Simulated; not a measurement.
**SiF+ (triplet): RPA-PBE over a scan of the distance Si1–F2, 6-31G**

How well do these functionals follow the top wave-function level for SiF+ (triplet) over a scan of the distance Si1–F2?

Program: an electronic-structure code, Gaussian basis. Level of theory: 6-31G, all electrons in the functionals, frozen cores in the correlation of double hybrids and RPA. These are calculated values, not measurements.

To be run: RPA-PBE, at 1.221 Å; 1.384 Å; 1.555 Å; 1.746 Å; 1.912 Å; 2.163 Å; 2.485 Å; 2.926 Å; 3.448 Å; 4.128 Å; 5.350 Å.

29 further runs of the same task are left out: 9 for a known fault of the program, 14 that didn't finish, 6 set aside as unsound or not needed.

## (1) What is computed

The geometry derives from a PBE0/def2-TZVP stationary point (not a proven minimum). One bond is set to the value named and the two fragments are kept rigid.

2 atoms, charge 1, spin multiplicity 3.

Atoms are counted from 1 here; the program's logs count them from 0.

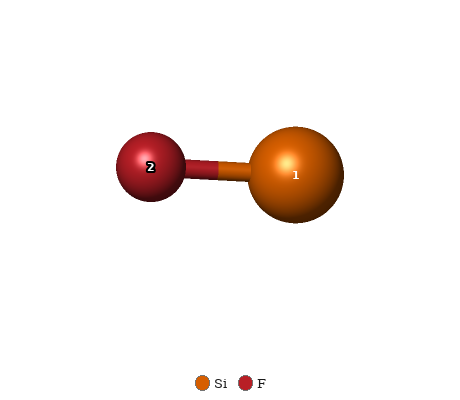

The geometry (silicon orange, fluorine red); atoms are numbered from 1 in the order of the file.

No dispersion term is added.

The geometry shown and the zero of energy belong to the point 1.555 Å. The yardstick, FCI, and other wave-function levels (R restricted, U unrestricted, valence and pair active spaces) come from earlier runs.

## (2) RPA-PBE, 1.221 Å

Contents of in.yaml:

```yaml
crystal:
  periodic: [false, false, false]
  atoms:
    - {symbol: Si, position_ang: [0.000000, 0.000000, 0.000000]}
    - {symbol: F, position_ang: [0.000000, 0.000000, 1.221000]}
basis:
  gaussian: {orbitals: 6-31G}
total_charge: 1
magnetization: {spin_polarized: true, initial_magnetization: 2}
hamiltonian: {xc: {name: PBE}}
correlation: {method: rpa, electrons: outside_noble_gas}
```

The run is started by

```bash
> dft run in.yaml --threads 1 --pin off --events-out ev --progress --plain --max-ram 2393MiB
```

Log:

```text
Functional definition: PBE
  name "PBE"
  cite "Perdew, Burke & Ernzerhof, Phys. Rev. Lett. 77, 3865 (1996) doi:10.1103/PhysRevLett.77.3865"
  parent pbe
  parameter kappa = 0.804
  parameter beta = 0.06672455060314922
  exchange = pbe_x(kappa = kappa, mu = beta*pi^2/3)
  correlation = pbe_c(beta = beta)
220 factors; integrals over basis functions are off by at most 1.2e-4 eV
mean field evaluation 1: about -10549.2185 eV, gradient 7.1e1 eV
mean field evaluation 2: about -10549.1640 eV, gradient 7.1e1 eV
mean field evaluation 4: about -10564.7181 eV, gradient 8.7e0 eV
mean field evaluation 8: about -10565.3841 eV, gradient 7.0e-1 eV
mean field evaluation 16: about -10565.3854 eV, gradient 1.7e-5 eV
mean field evaluation 32: about -10443.8295 eV, gradient 5.1e1 eV
mean field -10565.38543897 eV, -388.2707534068 hartree, gradient 4.3e-7 eV, S^2 2.001903; 1 other end points of the search recorded, 0 dependent functions left out
6 core orbitals not correlated: weight in the atoms' cores, before any rotation towards them, 0.999 or more for the frozen orbitals, at most 0.001 for the correlated occupied ones
reference -10547.14844483 eV, -387.6005562334 hartree; 6, 4 occupied and 10, 12 virtual orbitals, 220 factors
Total energy: -10552.70407834 eV, -387.8047219992 hartree
```

It took 0.76 s on 1 thread of Arm Neoverse V2, shared host.

From the report: ⟨S²⟩ of the determinant 2.002 (pure triplet: 2.00).

## (3) RPA-PBE, 1.384 Å

Edit in.yaml of step 2 so:

```diff
@@ -4,3 +4,3 @@
     - {symbol: Si, position_ang: [0.000000, 0.000000, 0.000000]}
-    - {symbol: F, position_ang: [0.000000, 0.000000, 1.221000]}
+    - {symbol: F, position_ang: [0.000000, 0.000000, 1.384000]}
 basis:
```

Launched as before.

Log:

```text
Functional definition: PBE
  name "PBE"
  cite "Perdew, Burke & Ernzerhof, Phys. Rev. Lett. 77, 3865 (1996) doi:10.1103/PhysRevLett.77.3865"
  parent pbe
  parameter kappa = 0.804
  parameter beta = 0.06672455060314922
  exchange = pbe_x(kappa = kappa, mu = beta*pi^2/3)
  correlation = pbe_c(beta = beta)
218 factors; integrals over basis functions are off by at most 1.5e-4 eV
mean field evaluation 1: about -10555.0798 eV, gradient 6.9e1 eV
mean field evaluation 2: about -10555.0324 eV, gradient 6.9e1 eV
mean field evaluation 4: about -10569.3680 eV, gradient 1.5e1 eV
mean field evaluation 8: about -10570.8637 eV, gradient 3.8e-1 eV
mean field evaluation 16: about -10570.8641 eV, gradient 2.4e-5 eV
mean field evaluation 32: about -10461.0461 eV, gradient 5.4e1 eV
mean field -10570.86405763 eV, -388.4720889288 hartree, gradient 4.8e-7 eV, S^2 2.002392; 1 other end points of the search recorded, 0 dependent functions left out
6 core orbitals not correlated: weight in the atoms' cores, before any rotation towards them, 1.000 or more for the frozen orbitals, at most 0.000 for the correlated occupied ones
reference -10552.28638722 eV, -387.7893721338 hartree; 6, 4 occupied and 10, 12 virtual orbitals, 218 factors
Total energy: -10558.25304169 eV, -388.0086426412 hartree
```

Run time: 0.79 s. Hardware: 1 thread of Arm Neoverse V2, shared host.

From the report: ⟨S²⟩ of the determinant 2.002 (pure triplet: 2.00).

## (4) RPA-PBE, 1.555 Å

Edit in.yaml of step 3 so:

```diff
@@ -4,3 +4,3 @@
     - {symbol: Si, position_ang: [0.000000, 0.000000, 0.000000]}
-    - {symbol: F, position_ang: [0.000000, 0.000000, 1.384000]}
+    - {symbol: F, position_ang: [0.000000, 0.000000, 1.554800]}
 basis:
```

Same command.

Log:

```text
Functional definition: PBE
  name "PBE"
  cite "Perdew, Burke & Ernzerhof, Phys. Rev. Lett. 77, 3865 (1996) doi:10.1103/PhysRevLett.77.3865"
  parent pbe
  parameter kappa = 0.804
  parameter beta = 0.06672455060314922
  exchange = pbe_x(kappa = kappa, mu = beta*pi^2/3)
  correlation = pbe_c(beta = beta)
215 factors; integrals over basis functions are off by at most 1.7e-4 eV
mean field evaluation 1: about -10556.3389 eV, gradient 6.9e1 eV
mean field evaluation 2: about -10556.3008 eV, gradient 6.9e1 eV
mean field evaluation 4: about -10569.5459 eV, gradient 2.4e1 eV
mean field evaluation 8: about -10572.9645 eV, gradient 1.1e-1 eV
mean field evaluation 16: about -10572.9285 eV, gradient 1.4e-6 eV
mean field evaluation 32: about -10572.9284 eV, gradient 6.5e-2 eV
mean field evaluation 64: about -10469.1924 eV, gradient 5.6e1 eV
mean field -10572.92846100 eV, -388.5479543535 hartree, gradient 2.6e-6 eV, S^2 2.002810; 4 other end points of the search recorded, 0 dependent functions left out
6 core orbitals not correlated: weight in the atoms' cores, before any rotation towards them, 1.000 or more for the frozen orbitals, at most 0.000 for the correlated occupied ones
reference -10553.98876158 eV, -387.8519332374 hartree; 6, 4 occupied and 10, 12 virtual orbitals, 215 factors
Total energy: -10560.37836835 eV, -388.0867469552 hartree
```

It took 1.3 s on 1 thread of Arm Neoverse V2, shared host.

From the report: ⟨S²⟩ of the determinant 2.003 (pure triplet: 2.00).

## (5) RPA-PBE, 1.746 Å

Edit in.yaml of step 4 so:

```diff
@@ -4,3 +4,3 @@
     - {symbol: Si, position_ang: [0.000000, 0.000000, 0.000000]}
-    - {symbol: F, position_ang: [0.000000, 0.000000, 1.554800]}
+    - {symbol: F, position_ang: [0.000000, 0.000000, 1.746000]}
 basis:
```

Same command.

Log:

```text
Functional definition: PBE
  name "PBE"
  cite "Perdew, Burke & Ernzerhof, Phys. Rev. Lett. 77, 3865 (1996) doi:10.1103/PhysRevLett.77.3865"
  parent pbe
  parameter kappa = 0.804
  parameter beta = 0.06672455060314922
  exchange = pbe_x(kappa = kappa, mu = beta*pi^2/3)
  correlation = pbe_c(beta = beta)
215 factors; integrals over basis functions are off by at most 1.9e-4 eV
mean field evaluation 1: about -10554.9467 eV, gradient 7.0e1 eV
mean field evaluation 2: about -10554.9078 eV, gradient 7.0e1 eV
mean field evaluation 4: about -10566.0467 eV, gradient 3.6e1 eV
mean field evaluation 8: about -10573.3365 eV, gradient 1.9e0 eV
mean field evaluation 16: about -10573.3178 eV, gradient 8.9e-5 eV
mean field evaluation 32: about -10570.7323 eV, gradient 1.8e-6 eV
mean field evaluation 64: about -10571.0616 eV, gradient 3.1e0 eV
mean field evaluation 96: about -10474.6991 eV, gradient 5.5e1 eV
mean field -10573.31779238 eV, -388.5622620178 hartree, gradient 3.4e-7 eV, S^2 2.003174; 4 other end points of the search recorded, 0 dependent functions left out
6 core orbitals not correlated: weight in the atoms' cores, before any rotation towards them, 1.000 or more for the frozen orbitals, at most 0.000 for the correlated occupied ones
reference -10554.07200400 eV, -387.8549923401 hartree; 6, 4 occupied and 10, 12 virtual orbitals, 215 factors
Total energy: -10560.86803540 eV, -388.1047418874 hartree
```

It took 1.9 s on 1 thread of Arm Neoverse V2, shared host.

From the report: ⟨S²⟩ of the determinant 2.003 (pure triplet: 2.00).

From 1.555 Å: -11.3 kcal/mol.

## (6) RPA-PBE, 1.912 Å

Edit in.yaml of step 5 so:

```diff
@@ -4,3 +4,3 @@
     - {symbol: Si, position_ang: [0.000000, 0.000000, 0.000000]}
-    - {symbol: F, position_ang: [0.000000, 0.000000, 1.746000]}
+    - {symbol: F, position_ang: [0.000000, 0.000000, 1.912000]}
 basis:
```

The command is unchanged.

Log:

```text
Functional definition: PBE
  name "PBE"
  cite "Perdew, Burke & Ernzerhof, Phys. Rev. Lett. 77, 3865 (1996) doi:10.1103/PhysRevLett.77.3865"
  parent pbe
  parameter kappa = 0.804
  parameter beta = 0.06672455060314922
  exchange = pbe_x(kappa = kappa, mu = beta*pi^2/3)
  correlation = pbe_c(beta = beta)
215 factors; integrals over basis functions are off by at most 2.3e-4 eV
mean field evaluation 1: about -10552.8115 eV, gradient 7.1e1 eV
mean field evaluation 2: about -10552.7768 eV, gradient 7.2e1 eV
mean field evaluation 4: about -10563.8830 eV, gradient 3.9e1 eV
mean field evaluation 8: about -10573.0234 eV, gradient 3.2e0 eV
mean field evaluation 16: about -10573.0430 eV, gradient 7.3e-3 eV
mean field evaluation 32: about -10571.6598 eV, gradient 3.0e-3 eV
mean field evaluation 64: about -10573.0386 eV, gradient 5.8e-1 eV
mean field evaluation 96: about -10573.0368 eV, gradient 1.6e-1 eV
mean field evaluation 128: about -10572.1035 eV, gradient 6.3e0 eV
mean field evaluation 160: about -10477.9261 eV, gradient 5.3e1 eV
mean field -10573.04301117 eV, -388.5521639944 hartree, gradient 2.3e-6 eV, S^2 2.004257; 14 other end points of the search recorded, 0 dependent functions left out
6 core orbitals not correlated: weight in the atoms' cores, before any rotation towards them, 1.000 or more for the frozen orbitals, at most 0.000 for the correlated occupied ones
reference -10553.77310723 eV, -387.8440080864 hartree; 6, 4 occupied and 10, 12 virtual orbitals, 215 factors
Total energy: -10560.75599090 eV, -388.1006243280 hartree
```

Run time: 3 s. Hardware: 1 thread of Arm Neoverse V2, shared host.

From the report: ⟨S²⟩ of the determinant 2.004 (pure triplet: 2.00).

From 1.555 Å: -8.7 kcal/mol.

## (7) RPA-PBE, 2.163 Å

Edit in.yaml of step 6 so:

```diff
@@ -4,3 +4,3 @@
     - {symbol: Si, position_ang: [0.000000, 0.000000, 0.000000]}
-    - {symbol: F, position_ang: [0.000000, 0.000000, 1.912000]}
+    - {symbol: F, position_ang: [0.000000, 0.000000, 2.163000]}
 basis:
```

The command is unchanged.

Log:

```text
Functional definition: PBE
  name "PBE"
  cite "Perdew, Burke & Ernzerhof, Phys. Rev. Lett. 77, 3865 (1996) doi:10.1103/PhysRevLett.77.3865"
  parent pbe
  parameter kappa = 0.804
  parameter beta = 0.06672455060314922
  exchange = pbe_x(kappa = kappa, mu = beta*pi^2/3)
  correlation = pbe_c(beta = beta)
215 factors; integrals over basis functions are off by at most 2.7e-4 eV
mean field evaluation 1: about -10549.4710 eV, gradient 7.3e1 eV
mean field evaluation 2: about -10549.4347 eV, gradient 7.3e1 eV
mean field evaluation 4: about -10563.8808 eV, gradient 3.2e1 eV
mean field evaluation 8: about -10563.8809 eV, gradient 3.2e1 eV
mean field evaluation 16: about -10572.4791 eV, gradient 3.0e-6 eV
mean field evaluation 32: about -10572.5470 eV, gradient 7.9e-6 eV
mean field evaluation 64: about -10572.2243 eV, gradient 8.4e-4 eV
mean field evaluation 96: about -10572.2867 eV, gradient 1.7e0 eV
mean field evaluation 128: about -10570.9498 eV, gradient 4.9e0 eV
mean field evaluation 160: about -10572.5191 eV, gradient 9.0e-2 eV
mean field evaluation 192: about -10572.5462 eV, gradient 1.5e-1 eV
mean field -10572.54698974 eV, -388.5339355433 hartree, gradient 7.8e-6 eV, S^2 2.003161; 17 other end points of the search recorded, 0 dependent functions left out
6 core orbitals not correlated: weight in the atoms' cores, before any rotation towards them, 1.000 or more for the frozen orbitals, at most 0.000 for the correlated occupied ones
reference -10553.80593448 eV, -387.8452144654 hartree; 6, 4 occupied and 10, 12 virtual orbitals, 215 factors
Total energy: -10560.65062135 eV, -388.0967520684 hartree
```

Wall time 4.2 s (1 thread of Arm Neoverse V2, shared host).

From the report: ⟨S²⟩ of the determinant 2.003 (pure triplet: 2.00).

From 1.555 Å: -6.3 kcal/mol.

## (8) RPA-PBE, 2.485 Å

Edit in.yaml of step 7 so:

```diff
@@ -4,3 +4,3 @@
     - {symbol: Si, position_ang: [0.000000, 0.000000, 0.000000]}
-    - {symbol: F, position_ang: [0.000000, 0.000000, 2.163000]}
+    - {symbol: F, position_ang: [0.000000, 0.000000, 2.485000]}
 basis:
```

The command is unchanged.

Log:

```text
Functional definition: PBE
  name "PBE"
  cite "Perdew, Burke & Ernzerhof, Phys. Rev. Lett. 77, 3865 (1996) doi:10.1103/PhysRevLett.77.3865"
  parent pbe
  parameter kappa = 0.804
  parameter beta = 0.06672455060314922
  exchange = pbe_x(kappa = kappa, mu = beta*pi^2/3)
  correlation = pbe_c(beta = beta)
215 factors; integrals over basis functions are off by at most 3.6e-4 eV
mean field evaluation 1: about -10544.8413 eV, gradient 7.5e1 eV
mean field evaluation 2: about -10544.8015 eV, gradient 7.5e1 eV
mean field evaluation 4: about -10558.9440 eV, gradient 3.5e1 eV
mean field evaluation 8: about -10558.9441 eV, gradient 3.5e1 eV
mean field evaluation 16: about -10571.5425 eV, gradient 3.3e-3 eV
mean field evaluation 32: about -10572.3826 eV, gradient 1.6e-6 eV
mean field evaluation 64: about -10572.3394 eV, gradient 6.1e-4 eV
mean field evaluation 96: about -10572.0706 eV, gradient 6.5e-5 eV
mean field evaluation 128: about -10572.3818 eV, gradient 7.0e-2 eV
mean field evaluation 160: about -10572.3826 eV, gradient 1.2e-2 eV
mean field evaluation 192: about -10571.5938 eV, gradient 4.1e-1 eV
mean field evaluation 224: about -10571.6789 eV, gradient 2.6e0 eV
mean field evaluation 256: about -10572.3797 eV, gradient 1.7e-1 eV
mean field evaluation 288: about -10572.0675 eV, gradient 3.4e-1 eV
mean field evaluation 320: about -10477.7711 eV, gradient 5.2e1 eV
mean field -10572.38259372 eV, -388.5278941009 hartree, gradient 9.9e-6 eV, S^2 2.000974; 23 other end points of the search recorded, 0 dependent functions left out
6 core orbitals not correlated: weight in the atoms' cores, before any rotation towards them, 1.000 or more for the frozen orbitals, at most 0.000 for the correlated occupied ones
reference -10555.19787859 eV, -387.8963674680 hartree; 6, 4 occupied and 10, 12 virtual orbitals, 215 factors
Total energy: -10560.92293066 eV, -388.1067592512 hartree
```

It took 6.5 s on 1 thread of Arm Neoverse V2, shared host.

From the report: ⟨S²⟩ of the determinant 2.001 (pure triplet: 2.00).

From 1.555 Å: -12.6 kcal/mol.

(Continued in part 2 of 2.)
